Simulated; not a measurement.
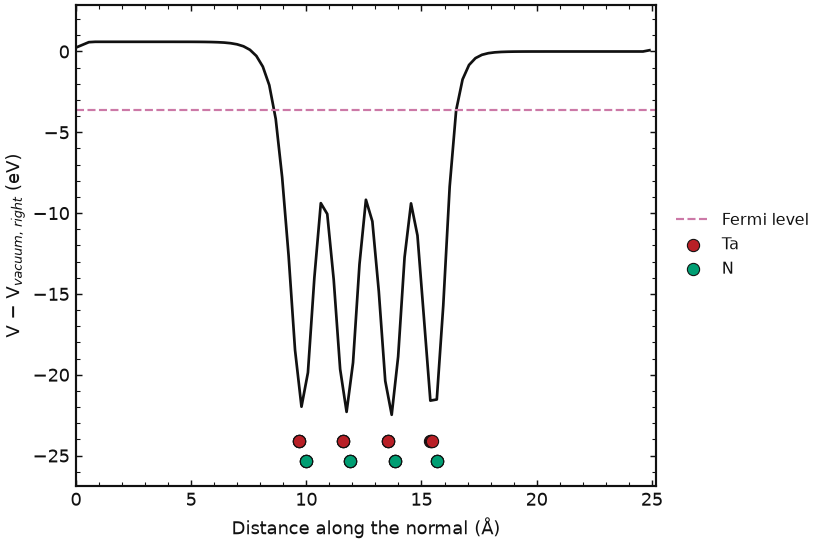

Plane-averaged electrostatic potential energy of an electron across the slab; circles at the bottom mark the heights of the atoms.

Structure: a (101) slab cut from TaN (P-6m2), ended by N above and Ta below, 32 atoms in the cell, the slab at its places in the relaxed adsorbed structure.

Computed with an electronic-structure code: DFT PBE, scalar-relativistic, plane waves, PAW, no spin polarisation, 4×3×1 k mesh, 420 eV cutoff.

Question: What is the work function?

Answer: The work function is 3.60 eV at the right face and 4.20 eV at the left.

Question: How thick are slab and vacuum?

Answer: The outermost atoms are 6.0 Å apart, which leaves 19.2 Å of vacuum in a cell 25.2 Å high.

The atoms aren't at rest in this cell (largest force 1.0 eV/Å), so the relaxed material can differ. Spin-orbit coupling is left out, which matters for Ta.

Timing: the PBE single point behind this (32 atoms in its input) took 50 s of wall time on 4 threads of Arm Neoverse V2, with a peak memory of 3.7 GiB. The host was shared, so the time is rough. The program was a development build.
